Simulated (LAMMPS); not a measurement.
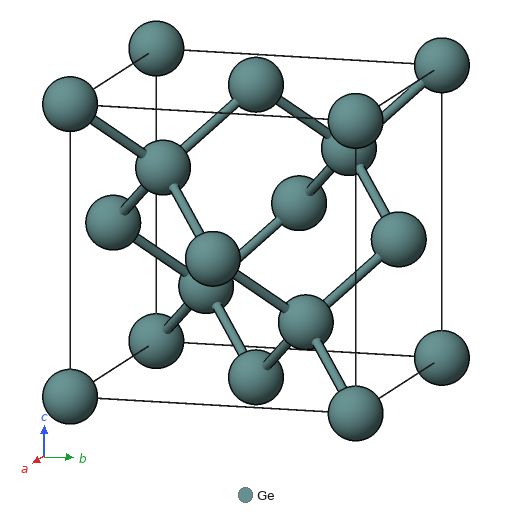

System: Ge, space group Fd-3m (No. 227). The picture shows the conventional cell.

Starting cell:
```yaml
crystal:
  lattice:
    - [0.00000, 2.82891, 2.82891]
    - [2.82891, 0.00000, 2.82891]
    - [2.82891, 2.82891, 0.00000]
  atoms:
    - { symbol: Ge, position: [0.75000, 0.75000, 0.75000] }
    - { symbol: Ge, position: [0.50000, 0.50000, 0.50000] }
```

Method: interatomic potential or force field; energies at scaled volumes of the given cell, shape and fractions fixed unless a setting frees them, counted from the fit's minimum, third-order Birch-Murnaghan fit (LAMMPS 22 Jul 2025 update 4).

```json
{"setting": "method", "value": "Tersoff"}
{"setting": "potentials", "value": "Ge.tersoff"}
```

What does the calculation give for the energy and pressure against volume? The volume takes the values 21.28, 21.73, 22.19, 22.64, 23.09, 23.54, 24.00 Å³/atom.

A third-order Birch–Murnaghan fit gives V0 = 21.40 Å³/atom, B0 = 85.3 GPa and B′ = 4.4. The energy rises from 0.19 meV/atom at volume 21.28 Å³/atom to 68.06 meV/atom at 24.00 Å³/atom. The pressure falls from 0.49 GPa at volume 21.28 Å³/atom to −7.58 GPa at 24.00 Å³/atom, and changes sign near 21.41 Å³/atom.

```json
{"volume (Å³/atom)": "21.28", "energy (meV/atom)": "0.19", "pressure (GPa)": "0.49"}
{"volume (Å³/atom)": "21.73", "energy (meV/atom)": "1.33", "pressure (GPa)": "-1.27"}
{"volume (Å³/atom)": "22.19", "energy (meV/atom)": "7.16", "pressure (GPa)": "-2.83"}
{"volume (Å³/atom)": "22.64", "energy (meV/atom)": "17.18", "pressure (GPa)": "-4.23"}
{"volume (Å³/atom)": "23.09", "energy (meV/atom)": "30.93", "pressure (GPa)": "-5.48"}
{"volume (Å³/atom)": "23.54", "energy (meV/atom)": "48.01", "pressure (GPa)": "-6.59"}
{"volume (Å³/atom)": "24.00", "energy (meV/atom)": "68.06", "pressure (GPa)": "-7.58"}
```

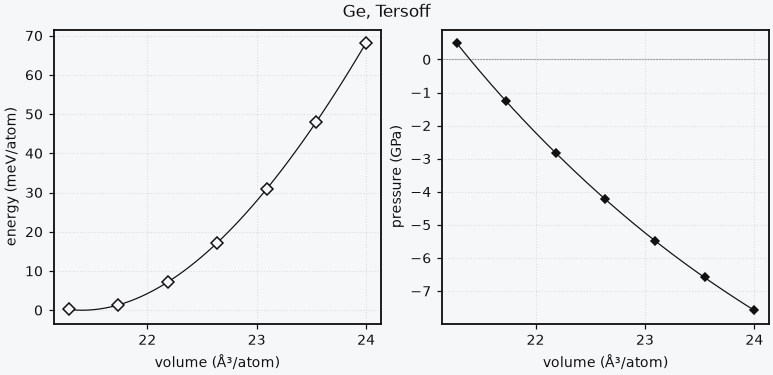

The LAMMPS run behind this needed 0.15 s of wall time on one thread of Intel Xeon 6975P-C (Granite Rapids). Command: `lmp -in in.lammps -log none -nocite`. The host was shared with other jobs.
